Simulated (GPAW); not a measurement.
# A spectrum of SiC on a coarse and a fine mesh

Moissanite 3C (SiC) in the cubic space group F4̄3m; a = 4.358 Å. Two runs with PBE in GPAW differ in the mesh of k-points alone. The plot shows ε₂, with Lorentzian lines of 0.24 eV full width.

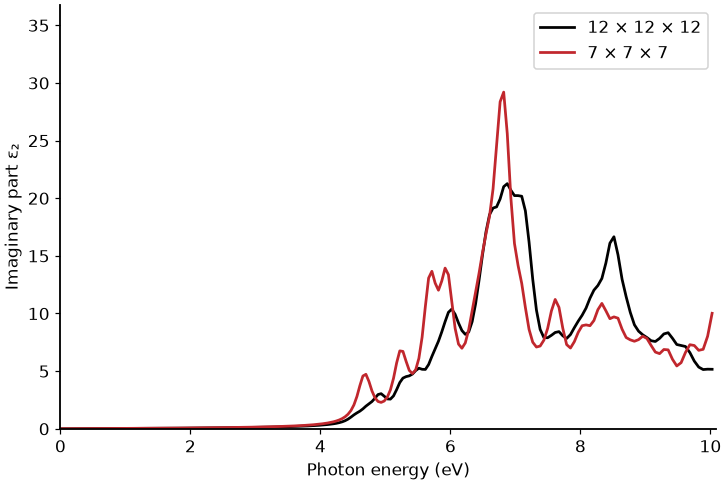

The two curves differ by up to 29 % of the tallest peak. What differs between the meshes belongs to the sampling, not to the crystal: with few points each transition shows as a line of its own. The finer curve still shows ripples too, so it isn't settled either. The dielectric constant ε∞ changes as well, from 6.91 to 6.64.

Values given without a source come from calculations.

Measured cost of this study's runs, whether or not they are used above (GPAW, PBE, SiC, 2 atoms, cutoff 550 eV), all on 1 thread of Arm Neoverse V1, shared host:

| run | k-mesh | local-field cutoff | wall time |
| --- | --- | --- | --- |
| SCF | 9×9×9 | – | 6 s |
| states at fixed density | 7×7×7 | – | 6.5 s |
| dielectric function | 7×7×7 | 70 eV | 2.5 s |
| states at fixed density | 12×12×12 | – | 20 s |
| dielectric function | 12×12×12 | 70 eV | 4.2 s |

Each time is that of one step. Some steps read the files of earlier runs, which need not all be listed here.
